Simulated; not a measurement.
# AlN (F-43m): V_N-V_Al, q = 0, part 2 of 2

Aim: the structure, spin and electronic states of V_N-V_Al in AlN (F-43m) with charge 0. The model is a cell of 54 host atoms with 1 N and 1 Al taken out.

Plane-wave PAW DFT, r2SCAN and PBEsol; relaxation and single points of a defect supercell.

So far: The structure; Relaxation, r2SCAN.

## Step 2: Relaxation, r2SCAN (continued)

Level of this step: plane-wave PAW DFT, r2SCAN; relaxation of all atoms of a defect supercell.

Step by step:

| step | energy less that of the first step (eV) | largest force component (eV/Å) |
| --- | --- | --- |
| 1 | 0.0000 | 2.0939 |
| 2 | -1.5697 | 1.0765 |
| 3 | -2.1906 | 0.2550 |
| 4 | -2.2346 | 0.2850 |
| 5 | -2.2635 | 0.1520 |
| 6 | -2.2888 | 0.0713 |
| 7 | -2.2753 | 0.2834 |
| 8 | -2.2965 | 0.0469 |
| 9 | -2.3176 | 0.1609 |
| 10 | -2.0947 | 0.7268 |
| 11 | -2.3227 | 0.2028 |
| 12 | -2.3166 | 0.2464 |
| 13 | -2.3339 | 0.0239 |
| 14 | -2.3343 | 0.0149 |

Relaxation steps 7, 10, 12 were tried and not accepted.

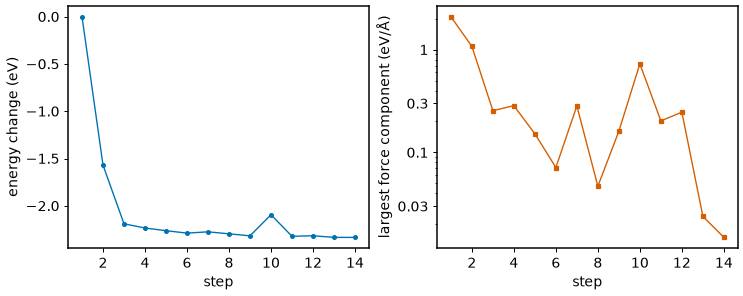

Energy and largest force along the relaxation.

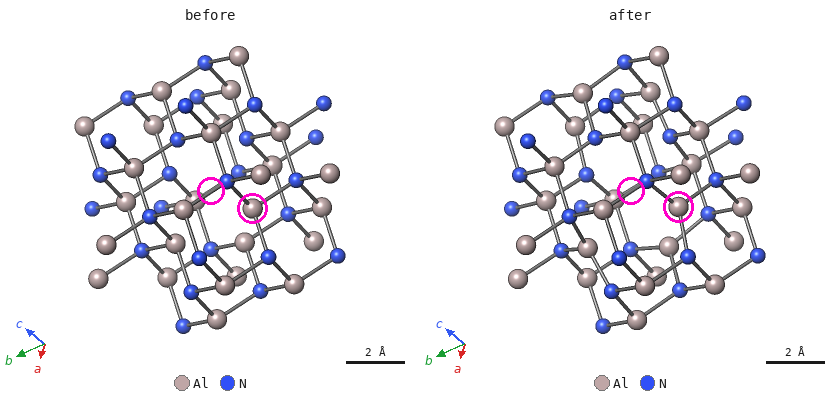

Before and after: the atoms that start within 5 Å of the centre. Al27, which moves most, is ringed if it is among them. A ring with no atom in it marks the empty centre.

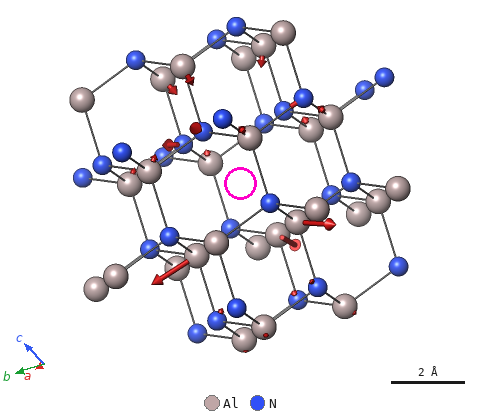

Displacements in the relaxation from the typed sites near the centre, exaggerated, the mean shift taken out; the longest in the cell stands for 0.33 Å. A ring marks the centre wherever it is empty.

The atoms that moved most (Å, from the sites as typed, ahead of the random displacement, the mean shift of all atoms taken out):

| atom | dx | dy | dz | length |
| --- | --- | --- | --- | --- |
| Al27 | -0.185 | -0.184 | -0.203 | 0.331 |
| Al43 | -0.177 | 0.198 | 0.176 | 0.319 |
| Al31 | 0.200 | -0.176 | 0.175 | 0.319 |
| N28 | 0.088 | 0.088 | 0.115 | 0.169 |
| N24 | -0.094 | 0.084 | -0.078 | 0.148 |
| N12 | 0.083 | -0.096 | -0.076 | 0.148 |
| Al25 | -0.070 | -0.069 | 0.001 | 0.098 |
| Al7 | -0.067 | -0.018 | 0.059 | 0.091 |

The largest force component ends at 0.0149 eV/Å, within the tolerance of 0.02 eV/Å. The energy fell by 2.33 eV, counted from the randomly displaced start.

Neighbours of the ideal centre at the end:

| atom | distance (Å) |
| --- | --- |
| N12 | 2.510 |
| N24 | 2.519 |
| N28 | 2.535 |
| Al31 | 2.668 |
| Al43 | 2.677 |
| Al27 | 2.680 |
| Al11 | 3.206 |
| Al23 | 3.211 |
| Al17 | 3.211 |
| Al33 | 3.220 |
| Al39 | 3.221 |
| N10 | 3.222 |
| Al45 | 3.225 |
| N22 | 3.227 |
| N16 | 3.231 |
| N38 | 3.240 |

## Step 3: Single point

The relaxed structure is kept and the sampling changed to a 2×2×2 shifted mesh. This run also reports how far each state near the gap is spread.

The sampling is now a 2×2×2 shifted mesh.

q0.point/input.yaml

```yaml
crystal:
  checkpoint: "../q0.relax.run"
  host: checkpoint
basis:
  ecutwfc: 500
  xc_grid: 2
hamiltonian:
  xc: r2scan
kpoints:
  mp_grid: { grid: [2, 2, 2], shift: [0.5, 0.5, 0.5] }
scf:
  occupations: { method: fermi_dirac, width: 0.01 }
  max_iter: 60
output:
  forces: true
  eigenvalues: true
  charged_corrections:
    epsilon: 4.64
    static_epsilon: 8.52
    defect_position: [0.375, 0.375, 0.541667]
  eigenstates: { localisation: true }
  populations: true
  band_densities: [{ bands: [v1, v1] }, { bands: [c1, c1] }]
  write_density: true
  write_potential: true
  volumetric_format: npy
checkpoint:
  read: "../q0.relax.run"
  write: "../q0.point.run"
  compress: false
  write_wavefunctions: false
  write_every: 100000
```

The run is started by

```
$ dft run input.yaml --threads 4 --pin off --max-ram 7536MiB --backend cpu --events-out ev --progress --plain --runs-dir out
```

Numbers of over 12 decimals in the logs are rounded to 6 here.

What it wrote:

```text
[...]
crystal.checkpoint: the structure is that of <dir>, a `relax` run, at its step 14: its result, under r2scan at a charge of 0 e; 52 atoms read, 0 with a starting moment; crystal.structure_sha256 for this input is
[...]
Crystal: 52 atoms, lattice volume = 563.217 Å³
Basis set: ecut = 500 eV, 14331 PW (Γ), exchange–correlation on 144×144×144 points (8 copies of the dense FFT grid, shifted against one another)
Bands: 156, of which v1, the nominal top of the filled ones, is band 104 counted from 1 (103 counted from 0)
Symmetry: 1 space group operations
[...]
k-points: 4 of 8 (time reversal used)
[...]
Stability of the state it starts from, as read at its close in the unpolarized treatment: not read negative (Ritz values of 1 − χ₀K, real part plus size of imaginary part, from 1.0 to 1.9, by its mixing steps under no symmetry)
[...]
SCF iter   8: F=-24131.221316 eV  HF=-24131.221316 eV  |F-HF|=6.73e-10  |Δ(HF+E_count)|=   1.19e-7  Δρ=2.32e-6  dr2=3.09e-8  dr2_τ=2.03e-9  ethr=4.81e-11  ⟨swp⟩=19.2  Hψ=5103  notcnv=0
SCF 1 converged in 8 iterations: F = -24131.221316 eV  dr2 = 3.09e-8
[...]
SCF converged after 8 iterations
Free energy (F): -24131.221316 eV
[...]
Internal energy: -24131.221316 eV  (E = F + TS)
E sigma→0 (E₀):  -24131.221316 eV
Fermi energy:    8.171199 eV
[...]
--- Forces (eV/Å), atoms counted from 1 ---
  atom   1  Al     0.03424038     0.03759196     0.01862508
  atom   2  N     -0.05299017    -0.05325052    -0.04355579
  [... 8 atoms left out ...]
  atom  11  Al    -0.04792814    -0.05070642     0.00025987
  atom  12  N     -0.13360889     0.03107323     0.03561921
  [... 4 atoms left out ...]
  atom  17  Al     0.06753868     0.00515251     0.14548797
  [... 5 atoms left out ...]
  atom  23  Al    -0.05294911    -0.04286804    -0.00637960
  atom  24  N      0.02043418    -0.14280346     0.04510429
  [... 2 atoms left out ...]
  atom  27  Al     0.05191554     0.05411413     0.06574924
  atom  28  N     -0.11091545    -0.11143662    -0.15054062
  [... 2 atoms left out ...]
  atom  31  Al     0.02626202     0.05866072     0.03365036
  [... 1 atom left out ...]
  atom  33  Al    -0.03112233     0.15602228     0.00395075
  [... 9 atoms left out ...]
  atom  43  Al     0.06415509     0.04175560     0.02579812
  [... 9 atoms left out ...]
  max |Σ_I F_I| component: 7.74e-2 eV/Å
--- Band table (eV) ---
[...]
[... further k-points left out ...]
--- Löwdin populations: 52 sites ---
  site symbol       q [e]
     0     Al      1.8721
     1      N      6.0550
  [... 8 atoms left out ...]
    10     Al      1.8726
    11      N      6.0816
  [... 4 atoms left out ...]
    16     Al      1.8720
  [... 5 atoms left out ...]
    22     Al      1.8724
    23      N      6.0819
  [... 2 atoms left out ...]
    26     Al      1.8489
    27      N      6.0743
  [... 2 atoms left out ...]
    30     Al      1.8476
  [... 1 atom left out ...]
    32     Al      1.8713
  [... 9 atoms left out ...]
    42     Al      1.8475
  [... 9 atoms left out ...]
  spilling = 0.008833 (of n_electrons = 208.000000)
--- Band densities, each state counted as filled ---
  window                                       electrons  max residual (eV)  cut levels
  bands: [v1, v1]                               2.000000             2.7e-9           0
  bands: [c1, c1]                               2.000000             5.0e-4           0
```

Wall time 46 s (4 threads of Arm Neoverse V1, shared host); peak memory 2.4 GiB; 2.9 min of CPU time.

In the SCF lines HF is the Harris–Foulkes energy and dr2 the Hartree energy of the density residual, in eV; the loop may stop once dr2 is under the threshold and the program's other checks hold. Hψ counts applications of the Hamiltonian.

Under r2SCAN at a 2×2×2 shifted mesh the largest force component on this structure is 0.17 eV/Å, so it isn't at rest in these settings.

From eigenstates.tsv, first k-point; energies on the run's zero. The participation number counts the atoms that a state is spread over, of 52; bands count from 0.

| spin | band | energy (eV) | occupation | participation | largest share on | share |
| --- | --- | --- | --- | --- | --- | --- |
| both | 98 | 6.130 | 2.00 | 14.1 | N28 | 0.21 |
| both | 99 | 6.135 | 2.00 | 14.9 | N12 | 0.15 |
| both | 100 | 6.307 | 2.00 | 9.8 | N28 | 0.25 |
| both | 101 | 6.484 | 2.00 | 6.3 | N12 | 0.24 |
| both | 102 | 7.659 | 2.00 | 4.2 | N28 | 0.46 |
| both | 103 | 7.881 | 2.00 | 3.8 | N12 | 0.36 |
| both | 104 | 8.444 | 0.00 | 9.1 | Al31 | 0.18 |
| both | 105 | 10.996 | 0.00 | 34.7 | Al27 | 0.06 |
| both | 106 | 11.216 | 0.00 | 33.8 | Al31 | 0.07 |
| both | 107 | 11.253 | 0.00 | 26.5 | Al27 | 0.11 |
| both | 108 | 11.568 | 0.00 | 30.5 | Al27 | 0.12 |

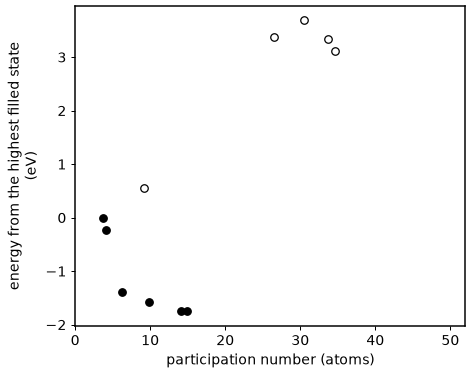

States next to the filling edge at the first k-point: energy against spread. Filled marks are occupied, open marks empty.

Under r2SCAN at the first k-point of a 2×2×2 shifted mesh, the highest filled state is spread over 4 of 52 atoms, and the lowest empty one, 0.56 eV above it, is spread over 9 of 52 atoms.

Löwdin populations of the atoms near the centre, and their excess over far atoms of the same element, which can also hold differences between inequivalent host sites (the log counts sites from 0):

| atom | distance from the centre (Å) | electrons | excess |
| --- | --- | --- | --- |
| N12 | 2.51 | 6.082 | 0.019 |
| N24 | 2.52 | 6.082 | 0.019 |
| N28 | 2.54 | 6.074 | 0.012 |
| Al31 | 2.67 | 1.848 | -0.021 |
| Al43 | 2.68 | 1.848 | -0.021 |
| Al27 | 2.68 | 1.849 | -0.020 |
| Al11 | 3.21 | 1.873 | 0.004 |
| Al23 | 3.21 | 1.872 | 0.004 |

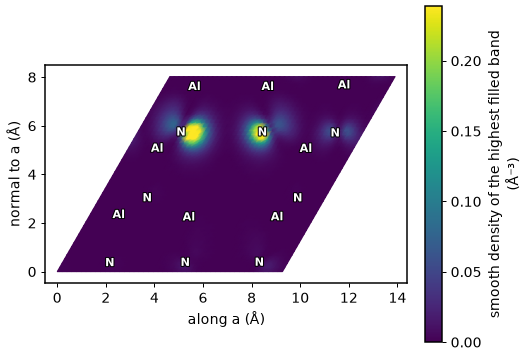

Smooth density of the highest filled band in the ac plane at fractional y = 0.375, through the centre, with atoms of Al and N within 0.45 Å of it.

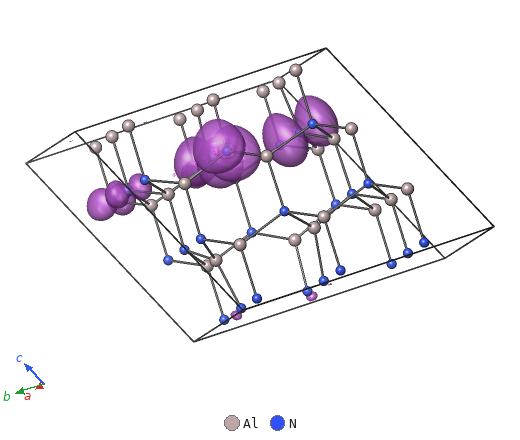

Surface of smooth density of the highest filled band = 0.025 Å⁻³, which holds about 70 % of the integral of its size.

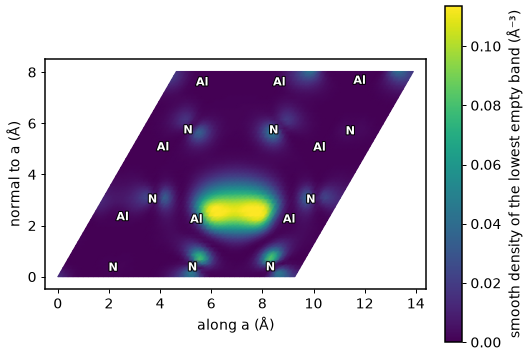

Smooth density of the lowest empty band in the ac plane at fractional y = 0.375, through the centre, with atoms of Al and N within 0.45 Å of it.

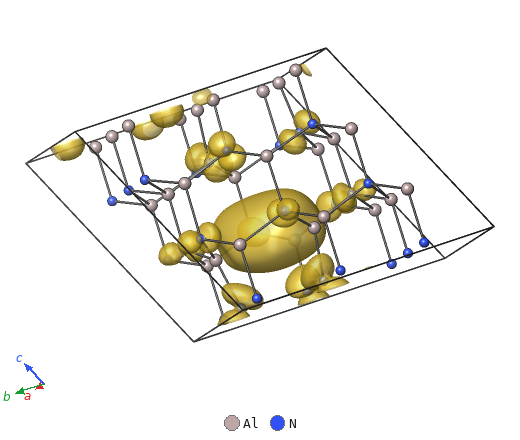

Surface of smooth density of the lowest empty band = 0.015 Å⁻³, which holds about 70 % of the integral of its size.

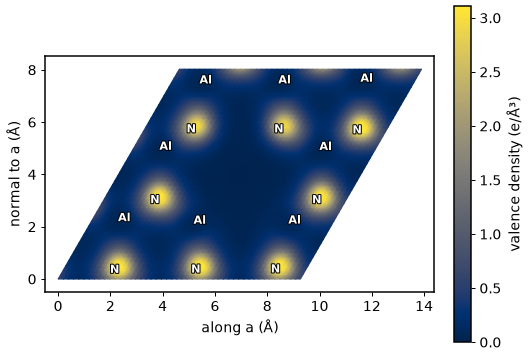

Valence density in the ac plane at fractional y = 0.375, through the centre, with atoms of Al and N within 0.45 Å of it. It is the smooth field of the valence electrons, not physical close to the nuclei.

## Step 4: Single point on the relaxed structure, PBEsol

PBEsol on the same structure is run to see how far the result rests on the functional, though not on the errors that semilocal functionals share.

q0.pbesol/input.yaml

```yaml
crystal:
  checkpoint: "../q0.relax.run"
  host: checkpoint
basis:
  ecutwfc: 420
  xc_grid: 2
hamiltonian:
  xc: pbesol
kpoints:
  mp_grid: { grid: [2, 2, 2], shift: [0.5, 0.5, 0.5] }
scf:
  occupations: { method: fermi_dirac, width: 0.01 }
  max_iter: 60
output:
  forces: true
  eigenvalues: true
  charged_corrections:
    epsilon: 4.64
    static_epsilon: 8.52
    defect_position: [0.375, 0.375, 0.541667]
checkpoint:
  write: "../q0.pbesol.run"
  compress: false
  write_wavefunctions: false
  write_every: 100000
```

What it wrote:

```text
[...]
Crystal: 52 atoms, lattice volume = 563.217 Å³
Basis set: ecut = 420 eV, 10969 PW (Γ), exchange–correlation on 128×128×128 points (8 copies of the dense FFT grid, shifted against one another)
Bands: 156, of which v1, the nominal top of the filled ones, is band 104 counted from 1 (103 counted from 0)
Symmetry: 1 space group operations
[...]
k-points: 4 of 8 (time reversal used)
[...]
SCF iter   1: F=—  HF=-23546.137623 eV  |F-HF|=—  |Δ(HF+E_count)|=         —  Δρ=9.98e-3  dr2=7.43e-1  ethr=1.77e-3  ⟨swp⟩=6.0  Hψ=2865  notcnv=0  defer=105
[...]
SCF iter   3: F=—  HF=-23545.916096 eV  |F-HF|=—  |Δ(HF+E_count)|=   3.39e-2  Δρ=8.73e-4  dr2=8.41e-3  ethr=6.54e-5  ⟨swp⟩=2.2  Hψ=767  notcnv=0  defer=45
[...]
E sigma→0 (E₀):  -23545.914665 eV
Fermi energy:    8.090055 eV
[...]
--- Forces (eV/Å), atoms counted from 1 ---
  atom   1  Al     0.04571710     0.04454086    -0.00046043
  atom   2  N     -0.05914380    -0.06111484    -0.02374810
  [... 8 atoms left out ...]
  atom  11  Al    -0.12511326    -0.11687717    -0.04963521
  atom  12  N     -0.22846304     0.12691350     0.14352348
  [... 4 atoms left out ...]
  atom  17  Al     0.11666270    -0.07077332     0.21548432
  [... 5 atoms left out ...]
  atom  23  Al    -0.11569832    -0.12336688    -0.05630307
  atom  24  N      0.11731852    -0.23624266     0.15207767
  [... 2 atoms left out ...]
  atom  27  Al     0.14562014     0.14766154     0.19999076
  atom  28  N     -0.19661796    -0.19762841    -0.22188729
  [... 2 atoms left out ...]
  atom  31  Al    -0.11987507     0.15995351    -0.07010701
  [... 1 atom left out ...]
  atom  33  Al     0.02889463     0.03866897     0.08186854
  [... 9 atoms left out ...]
  atom  43  Al     0.16495428    -0.10524069    -0.07715253
  [... 9 atoms left out ...]
  max |Σ_I F_I| component: 3.70e-5 eV/Å
--- Band table (eV) ---
[...]
[... further k-points left out ...]
[key lines of the parts left out:]
SCF converged after 7 iterations
Free energy (F): -23545.914665 eV
```

It took 18 s on 4 threads; peak memory 1.8 GiB.

Under PBEsol at a 2×2×2 shifted mesh the largest force component on this structure is 0.24 eV/Å, so it isn't at rest in these settings. Filled and empty levels lie 0.34 eV apart.

From the caveats of place-levels on the r2SCAN run of this state at a 2×2×2 shifted mesh, each cut to its opening words:

- charge 0: the far atoms show a dipole or second moment of the defect's charge, for which the correction takes or leaves out 2.364 eV: further moments aren't read, and [...]
- charge 0: its displacements don't fall off away from the defect: farther atoms stand 0.024 Å off the host's places

## Step 5: Outcome

| Item | Value |
| --- | --- |
| charge | 0 |
| total moment | none, the run has no spin polarisation |
| energy gained in the first finished relaxation of this state as set up | 2.33 eV, from the randomly displaced start |
| largest displacement from the ideal sites (r2SCAN) | 0.33 Å |
| atoms nearest to the centre (r2SCAN) | N 2.51, N 2.52, N 2.54, Al 2.67, Al 2.68, Al 2.68 Å |
| highest filled state at the first k-point | spread over 4 of 52 atoms |
| lowest empty state at the first k-point | 0.56 eV above it, spread over 9 of 52 atoms |

What this shows: At charge 0 the cell relaxes by 2.33 eV from its start (a figure that depends in part on that start) in its first finished relaxation; after the last one (r2SCAN) atoms stand up to 0.33 Å from the ideal sites; at the first k-point the highest filled state is spread over 4 of 52 atoms and the lowest empty one lies 0.56 eV above it. place-levels (r2SCAN) holds charge 0 at 0 μB (lowest) and 2 μB (0.00 eV over the lowest), and puts (+1/0) at 1.40 eV and (0/−1) at 1.87 eV above the valence top, with a gap of 3.93 eV. The energy fell by 2.334 eV from the randomly displaced start; against the sites as typed, Al27 ends farthest off, by 0.33 Å, once the mean shift is taken out. Under r2SCAN at a 2×2×2 shifted mesh the largest force component on this structure is 0.17 eV/Å, so it isn't at rest in these settings. Limits: r2SCAN makes the gap too small and tends to spread out bound carriers; force components of up to 0.17 eV/Å remain in a run at the final settings.

[Logs are printed without paths, hosts, clocks, repeated set-up lines and the standing remarks that a program may print on its own settings, such as how far it seeks lower states.]

[Hosts, paths, dates, database ids (printed as entryN), source tags and the programs' standing remarks are cut or masked in the printed files.]

[A defect's name tells the site on which it was built; relaxed atoms can leave that site.]

[For some hosts the program warned that the k-mesh of the response run may be too coarse for force constants and the static dielectric constant; such warnings are not shown here.]
